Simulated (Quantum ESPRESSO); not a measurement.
**Grüneisen parameters and expansion of AlAs (F-43m)**

Which modes of AlAs drive its thermal expansion?

What experiment has found for this phase:
- heat capacity C_P per formula unit 45.8 J/mol/K and bulk modulus 77 GPa near room temperature (given in “High-Throughput Prediction of Finite-Temperature Properties using the Quasi-Harmonic Approximation”, 2016, arXiv:1603.06924)

Program: Quantum ESPRESSO 7.5. Level of theory: DFT LDA, scalar-relativistic, plane waves, GBRV ultrasoft pseudopotentials. Results are calculated unless marked as measured.

## Step 1: The starting structure

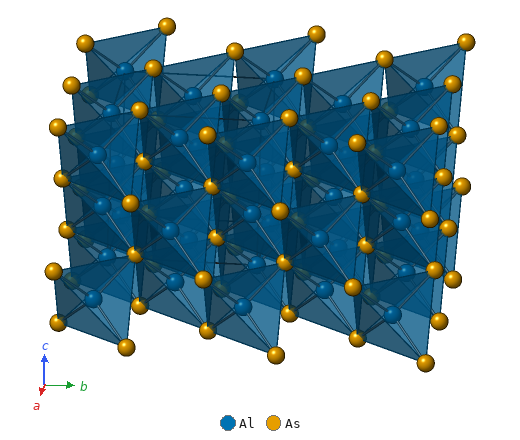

The starting structure, seen slightly off an axis (aluminium blue, arsenic orange). 2×2×1 cells are drawn. This picture shows the conventional cell, with its axes. Some periodic images of atoms are drawn too.

## Step 2: Probe on a coarse mesh

Before spending time, one coarse run tells the gap and the pressure of the starting cell.

The input, probe.in:

```
&control
   calculation = 'scf'
   prefix = 'x'
   outdir = './tmp'
   pseudo_dir = './pseudo'
   tprnfor = .true.
   tstress = .true.
   verbosity = 'high'
/
&system
   ibrav = 0
   nat = 2
   ntyp = 2
   ecutwfc = 40.0
   ecutrho = 240.0
   occupations = 'smearing'
   smearing = 'gaussian'
   degauss = 0.01
/
&electrons
   conv_thr = 1.0d-07
   mixing_beta = 0.7
   electron_maxstep = 100
/
ATOMIC_SPECIES
 Al     26.9815  Al.upf
 As     74.9216  As.upf
CELL_PARAMETERS angstrom
     0.000000000    2.830400000    2.830400000
     2.830400000    0.000000000    2.830400000
     2.830400000    2.830400000    0.000000000
ATOMIC_POSITIONS crystal
 Al     0.000000000   0.000000000   0.000000000
 As     0.250000000   0.250000000   0.250000000
K_POINTS automatic
 6 6 6 0 0 0
```

Launch:

```console
$ OMP_NUM_THREADS=1 mpirun -n 8 pw.x -nk 8 -in probe.in > probe.out
```

The log of the run:

```text
Program PWSCF v.7.5

     This program is part of the open-source Quantum ESPRESSO suite
     for quantum simulation of materials; please cite
         "P. Giannozzi et al., J. Phys.:Condens. Matter 21 395502 (2009);
         "P. Giannozzi et al., J. Phys.:Condens. Matter 29 465901 (2017);
         "P. Giannozzi et al., J. Chem. Phys. 152 154105 (2020);
     in publications or presentations arising from this work. More details at

     Message from routine setup:
     using ibrav=0 with symmetry is DISCOURAGED, use correct ibrav instead

     G-vector sticks info
     --------------------
     sticks:   dense  smooth     PW     G-vecs:    dense   smooth      PW
     Sum         955     637    199                19195    10417    1837

     Using Slab Decomposition

     bravais-lattice index     =            0
     lattice parameter (alat)  =       7.5642  a.u.
     unit-cell volume          =     306.0343 (a.u.)^3
     number of atoms/cell      =            2
     number of atomic types    =            2
     number of electrons       =         8.00
     number of Kohn-Sham states=            8
     kinetic-energy cutoff     =      40.0000  Ry
     charge density cutoff     =     240.0000  Ry
     scf convergence threshold =      1.0E-07
     mixing beta               =       0.7000
     number of iterations used =            8  plain     mixing
     Exchange-correlation= SLA  PZ   NOGX NOGC
                           (   1   1   0   0   0   0   0)

     celldm(1)=   7.564177  celldm(2)=   0.000000  celldm(3)=   0.000000
     celldm(4)=   0.000000  celldm(5)=   0.000000  celldm(6)=   0.000000

     crystal axes: (cart. coord. in units of alat)
               a(1) = (   0.000000   0.707107   0.707107 )
               a(2) = (   0.707107   0.000000   0.707107 )
               a(3) = (   0.707107   0.707107   0.000000 )

     reciprocal axes: (cart. coord. in units 2 pi/alat)
               b(1) = ( -0.707107  0.707107  0.707107 )
               b(2) = (  0.707107 -0.707107  0.707107 )
               b(3) = (  0.707107  0.707107 -0.707107 )

     PseudoPot. # 1 for Al read from file:
     ./pseudo/Al.upf
     Pseudo is Ultrasoft + core correction, Zval =  3.0
     Using radial grid of  893 points,  3 beta functions with:
                l(1) =   0
                l(2) =   1
                l(3) =   2
     Q(r) pseudized with  8 coefficients,  rinner =    0.900   0.900   0.900
                                                       0.900   0.900

     PseudoPot. # 2 for As read from file:
     ./pseudo/As.upf
     Pseudo is Ultrasoft + core correction, Zval =  5.0
     Using radial grid of  875 points,  6 beta functions with:
                l(1) =   0
                l(2) =   0
                l(3) =   1
                l(4) =   1
                l(5) =   2
                l(6) =   2
     Q(r) pseudized with  8 coefficients,  rinner =    1.300   1.300   1.300
                                                       1.300   1.300

     atomic species   valence    mass     pseudopotential
     Al                3.00    26.98150     Al( 1.00)
     As                5.00    74.92160     As( 1.00)

     24 Sym. Ops. (no inversion) found

                                    s                        frac. trans.

      isym =  1     identity

 cryst.   s( 1) = (     1          0          0      )
                  (     0          1          0      )
                  (     0          0          1      )

 cart.    s( 1) = (  1.0000000 -0.0000000  0.0000000 )
                  ( -0.0000000  1.0000000  0.0000000 )
                  ( -0.0000000  0.0000000  1.0000000 )

      isym =  2     180 deg rotation - cart. axis [0,0,1]

 cryst.   s( 2) = (     0          1         -1      )
                  (     1          0         -1      )
                  (     0          0         -1      )

 cart.    s( 2) = ( -1.0000000  0.0000000  0.0000000 )
                  (  0.0000000 -1.0000000  0.0000000 )
                  (  0.0000000 -0.0000000  1.0000000 )

      isym =  3     180 deg rotation - cart. axis [0,1,0]

 cryst.   s( 3) = (     0         -1          1      )
                  (     0         -1          0      )
                  (     1         -1          0      )

 cart.    s( 3) = ( -1.0000000 -0.0000000 -0.0000000 )
                  (  0.0000000  1.0000000 -0.0000000 )
                  (  0.0000000  0.0000000 -1.0000000 )

      isym =  4     180 deg rotation - cart. axis [1,0,0]

 cryst.   s( 4) = (    -1          0          0      )
                  (    -1          0          1      )
                  (    -1          1          0      )

 cart.    s( 4) = (  1.0000000  0.0000000 -0.0000000 )
                  ( -0.0000000 -1.0000000 -0.0000000 )
                  ( -0.0000000 -0.0000000 -1.0000000 )

      isym =  5     120 deg rotation - cart. axis [-1,-1,-1]

 cryst.   s( 5) = (     0          0          1      )
[...]
cart.    s( 5) = (  0.0000000  1.0000000 -0.0000000 )
[...]
isym =  6     120 deg rotation - cart. axis [-1,1,1]

 cryst.   s( 6) = (     1         -1          0      )
[...]
cart.    s( 6) = ( -0.0000000 -1.0000000 -0.0000000 )
[...]
isym =  7     120 deg rotation - cart. axis [1,1,-1]

 cryst.   s( 7) = (    -1          1          0      )
[...]
cart.    s( 7) = ( -0.0000000  1.0000000  0.0000000 )
[...]
isym =  8     120 deg rotation - cart. axis [1,-1,1]

 cryst.   s( 8) = (     0          0         -1      )
[...]
cart.    s( 8) = (  0.0000000 -1.0000000  0.0000000 )
[...]
isym =  9     120 deg rotation - cart. axis [1,1,1]

 cryst.   s( 9) = (     0          1          0      )
[...]
cart.    s( 9) = ( -0.0000000  0.0000000  1.0000000 )
[...]
isym = 10     120 deg rotation - cart. axis [-1,1,-1]

 cryst.   s(10) = (    -1          0          1      )
[...]
cart.    s(10) = (  0.0000000 -0.0000000  1.0000000 )
[...]
isym = 11     120 deg rotation - cart. axis [1,-1,-1]

 cryst.   s(11) = (     1          0         -1      )
[...]
cart.    s(11) = (  0.0000000  0.0000000 -1.0000000 )
[...]
isym = 12     120 deg rotation - cart. axis [-1,-1,1]

 cryst.   s(12) = (     0         -1          0      )
[...]
cart.    s(12) = ( -0.0000000 -0.0000000 -1.0000000 )
[...]
occupation numbers
     1.0000   1.0000   1.0000   1.0000   0.0000   0.0000   0.0000   0.0000

          k = 0.1179 0.1179-0.1179 (  1315 PWs)   bands (ev):

    -7.0367   2.4884   4.3669   4.3669   7.2926   9.3002   9.3002   9.7104

     occupation numbers
     1.0000   1.0000   1.0000   1.0000   0.0000   0.0000   0.0000   0.0000

          k = 0.2357 0.2357-0.2357 (  1308 PWs)   bands (ev):

    -6.3597   0.0883   3.9626   3.9626   6.8450   9.4431   9.4431  11.9846

     occupation numbers
     1.0000   1.0000   1.0000   1.0000   0.0000   0.0000   0.0000   0.0000

          k =-0.3536-0.3536 0.3536 (  1308 PWs)   bands (ev):

    -5.8887  -0.9903   3.8000   3.8000   6.6174   9.2626   9.2626  12.2362

     occupation numbers
     1.0000   1.0000   1.0000   1.0000   0.0000   0.0000   0.0000   0.0000

          k = 0.2357 0.0000-0.0000 (  1311 PWs)   bands (ev):

    -6.9464   2.5733   3.8398   3.8398   7.8270   8.4081  10.1941  10.1942

     occupation numbers
     1.0000   1.0000   1.0000   1.0000   0.0000   0.0000   0.0000   0.0000

          k = 0.3536 0.1179-0.1179 (  1315 PWs)   bands (ev):

    -6.3942   0.7368   3.1781   3.3905   7.6164   9.0277  10.1124  10.7955

     occupation numbers
     1.0000   1.0000   1.0000   1.0000   0.0000   0.0000   0.0000   0.0000

          k =-0.2357-0.4714 0.4714 (  1310 PWs)   bands (ev):

    -5.7825  -0.6808   2.4859   3.3565   7.4881   9.3160  10.3643  11.6673

     occupation numbers
     1.0000   1.0000   1.0000   1.0000   0.0000   0.0000   0.0000   0.0000

          k =-0.1179-0.3536 0.3536 (  1315 PWs)   bands (ev):

    -5.9497  -0.3309   2.2789   3.7426   7.7987   9.4061  10.0261  11.9624

     occupation numbers
     1.0000   1.0000   1.0000   1.0000   0.0000   0.0000   0.0000   0.0000

          k = 0.0000-0.2357 0.2357 (  1313 PWs)   bands (ev):

[...]
occupation numbers
[...]
k = 0.4714 0.0000-0.0000 (  1299 PWs)   bands (ev):

[...]
occupation numbers
[...]
k =-0.1179-0.5893 0.5893 (  1300 PWs)   bands (ev):

[...]
occupation numbers
[...]
k =-0.0000-0.4714 0.4714 (  1316 PWs)   bands (ev):

[...]
occupation numbers
[...]
k =-0.7071 0.0000 0.0000 (  1298 PWs)   bands (ev):

    -5.3432  -0.8409   2.4388   2.4388   5.9613   6.8122  14.8265  14.8265

     occupation numbers
     1.0000   1.0000   1.0000   1.0000   0.0000   0.0000   0.0000   0.0000

          k =-0.2357-0.4714 0.7071 (  1300 PWs)   bands (ev):

    -5.8364  -0.0553   1.8765   2.9630   8.2199   9.0719   9.6985  12.4788

     occupation numbers
     1.0000   1.0000   1.0000   1.0000   0.0000   0.0000   0.0000   0.0000

          k =-0.1179-0.3536 0.5893 (  1302 PWs)   bands (ev):

    -5.4781  -0.5361   1.4190   2.5787   8.4881   9.1145  11.2426  11.9611

     occupation numbers
     1.0000   1.0000   1.0000   1.0000   0.0000   0.0000   0.0000   0.0000

          k =-0.7071 0.2357 0.0000 (  1300 PWs)   bands (ev):

    -5.3189  -0.6028   1.6628   1.9063   7.7193   8.6475  11.6666  12.3609

     occupation numbers
     1.0000   1.0000   1.0000   1.0000   0.0000   0.0000   0.0000   0.0000

     the Fermi energy is     5.3143 ev

!    total energy              =     -46.51731152 Ry
     estimated scf accuracy    <          9.5E-09 Ry
     smearing contrib. (-TS)   =      -0.00000000 Ry
     internal energy E=F+TS    =     -46.51731152 Ry

     The total energy is F=E-TS. E is the sum of the following terms:
     one-electron contribution =       4.03387839 Ry
     hartree contribution      =       1.64356488 Ry
     xc contribution           =     -35.37346785 Ry
     ewald contribution        =     -16.82128693 Ry

     convergence has been achieved in   6 iterations

     Forces acting on atoms (cartesian axes, Ry/au):

     atom    1 type  1   force =     0.00000000   -0.00000000    0.00000000
     atom    2 type  2   force =     0.00000000    0.00000000   -0.00000000
     The non-local contrib.  to forces
     atom    1 type  1   force =     0.00000000    0.00000000   -0.00000000
     atom    2 type  2   force =    -0.00000000    0.00000000   -0.00000000
     The ionic contribution  to forces
     atom    1 type  1   force =     0.00000000    0.00000000    0.00000000
     atom    2 type  2   force =     0.00000000   -0.00000000    0.00000000
     The local contribution  to forces
     atom    1 type  1   force =     0.00000000    0.00000000   -0.00000000
     atom    2 type  2   force =    -0.00000000   -0.00000000   -0.00000000
     The core correction contribution to forces
     atom    1 type  1   force =    -0.00000000   -0.00000000    0.00000000
     atom    2 type  2   force =    -0.00000000   -0.00000000   -0.00000000
     The Hubbard contrib.    to forces
     atom    1 type  1   force =     0.00000000    0.00000000    0.00000000
     atom    2 type  2   force =     0.00000000    0.00000000    0.00000000
     The SCF correction term to forces
     atom    1 type  1   force =    -0.00000000   -0.00000000   -0.00000000
     atom    2 type  2   force =     0.00000000   -0.00000000   -0.00000000

     Total force =     0.000000     Total SCF correction =     0.000000

     Computing stress (Cartesian axis) and pressure

          total   stress  (Ry/bohr**3)                   (kbar)     P=       -9.54
  -0.00006484  -0.00000000  -0.00000000           -9.54       -0.00       -0.00
  -0.00000000  -0.00006484   0.00000000           -0.00       -9.54        0.00
  -0.00000000   0.00000000  -0.00006484           -0.00        0.00       -9.54

     kinetic stress (kbar)   1980.91      0.00      0.00
                                0.00   1980.91     -0.00
                                0.00     -0.00   1980.91

     local   stress (kbar)   3956.38      0.00      0.00
                                0.00   3956.38      0.00
                                0.00      0.00   3956.38

     nonloc. stress (kbar)  -2341.98      0.00      0.00
                                0.00  -2341.98     -0.00
                                0.00     -0.00  -2341.98

     hartree stress (kbar)    263.34     -0.00      0.00
                               -0.00    263.34      0.00
                                0.00      0.00    263.34

     exc-cor stress (kbar)  13463.13      0.00      0.00
                                0.00  13463.13      0.00
                                0.00      0.00  13463.13

     corecor stress (kbar) -14636.09      0.00      0.00
                                0.00 -14636.09      0.00
                                0.00      0.00 -14636.09

     ewald   stress (kbar)  -2695.23      0.00      0.00
                                0.00  -2695.23      0.00
                                0.00      0.00  -2695.23

     hubbard stress (kbar)      0.00      0.00      0.00
                                0.00      0.00      0.00
                                0.00      0.00      0.00

     DFT-D   stress (kbar)      0.00      0.00      0.00
[...]
XDM     stress (kbar)      0.00      0.00      0.00
[...]
dft-nl  stress (kbar)      0.00      0.00      0.00
                                0.00      0.00      0.00
                                0.00      0.00      0.00

     TS-vdW  stress (kbar)      0.00      0.00      0.00
                                0.00      0.00      0.00
                                0.00      0.00      0.00

     MDB     stress (kbar)      0.00      0.00      0.00
                                0.00      0.00      0.00
                                0.00      0.00      0.00

     3D-RISM stress (kbar)      0.00      0.00      0.00
                                0.00      0.00      0.00
                                0.00      0.00      0.00

     Writing all to output data dir ./tmp/x.save/ :
     XML data file, charge density, pseudopotentials, collected wavefunctions

   JOB DONE.
```

It took 1.4 s on 8 MPI ranks of Arm Neoverse V1, shared host; 10 s of CPU time.

This step gave:

```
volume per atom   : 22.67 Å³
pressure          : -0.9540 GPa
gap on the k-mesh : 1.327 eV
```

The start is under -0.95 GPa at this level and looks like an insulator or semiconductor on this mesh.

(Part 1 of 8 ends here.)

[Logs are printed without paths, hosts, clocks, repeated set-up lines and the standing remarks that a program may print on its own settings, such as how far it seeks lower states.]

[Hosts, paths, dates, database ids (printed as entryN), source tags and the programs' standing remarks are cut or masked in the printed files.]

[A step with changed settings may run another functional than the one named; its input shows which.]

[Of the runs on displaced cells, only some may be shown.]
